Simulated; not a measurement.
Consider Si₃Sn₄.

Input file:

```
crystal:
  lattice:
    - [3.6418241495, -1.9612692662, 0.0248162513]
    - [3.6418241495, 1.9612692662, 0.0248162513]
    - [-0.6897884199, 0.0, 11.8831087878]
  atoms:
    - { symbol: Si, position: [0.7896344658, 0.7896344658, 0.2855489016] }
    - { symbol: Si, position: [0.2103655342, 0.2103655342, 0.7144510984] }
    - { symbol: Si, position: [0.5, 0.5, 0.0] }
    - { symbol: Sn, position: [0.1976593223, 0.1976593223, 0.1220911073] }
    - { symbol: Sn, position: [0.8023406777, 0.8023406777, 0.8779088927] }
    - { symbol: Sn, position: [0.520930382, 0.520930382, 0.6196599559] }
    - { symbol: Sn, position: [0.479069618, 0.479069618, 0.3803400441] }
basis:
  ecutwfc: 420
kpoints:
  mp_grid: { grid: [10, 10, 4] }
hamiltonian:
  xc: pbe
scf:
  occupations: { method: gaussian, width: 0.1 }
output:
  forces: true
  stress: true
  eigenvalues: true
  write_density: true
  write_potential: true
  elf: true
  volumetric_format: npy
relax:
  adjacent_minimum: "off"
  f_tol: 0.01
  max_steps: 30
  cell: { stress_tol: 0.1, fix: [volume] }
```

Launched as:

```sh
dft run input.yaml --threads 1 --pin off --max-ram 2560MiB --backend cpu --events-out ev --progress --plain --runs-dir out
```

Below, planes, directions and counts refer to the conventional cell (a = 7.25 Å, b = 3.93 Å, c = 11.92 Å, α = 90.00°, β = 92.30°, γ = 90.00°).

The fields are those of the run's last geometry, not of the input's.

Space group C2/m; a generated structure, not necessarily the stable one; changed on purpose from its base cell (volume × 0.94, shape and atoms relaxed); computed pressure about 3 GPa in this cell.

All numbers below come from DFT PBE, scalar-relativistic, plane waves, PAW.

> What can the converged valence pseudo-density and electron localisation function tell about the bonding?

Si–Sn (2.59 Å): ρ at the midpoint is about 0.45 e/Å³; the ELF peaks at about 0.90 in the valence shell of Si, 1.0 Å from its nucleus, and is about 0.70 at the midpoint.
Sn–Sn (2.85 Å): ρ at the midpoint is about 0.34 e/Å³; the ELF peaks at about 0.65 between the atoms.
Si–Sn (2.72 Å): the density is about 0.35 e/Å³ at the midpoint; the ELF peaks at about 0.85 in the valence shell of Si, 1.0 Å from its nucleus, and is about 0.65 at the midpoint.

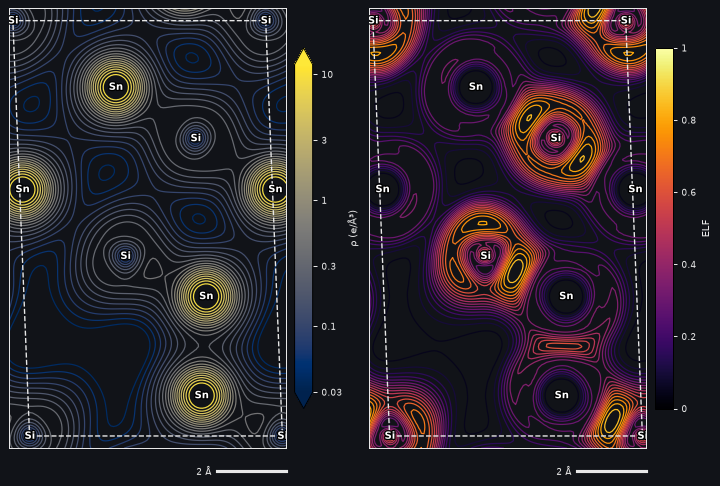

Computed valence pseudo-density and electron localisation function on the (010) plane of the conventional cell, in this order. 

The density is the valence pseudo-density of a PAW calculation; it isn't the true density close to the nuclei.

Time and hardware: the PBE fixed-volume relaxation behind this (7 atoms in its input) took 5.2 min (wall time) on one thread of Intel Xeon at 2.7 GHz, with a peak memory of 0.85 GiB. The host was shared with other jobs. The program was a development build.
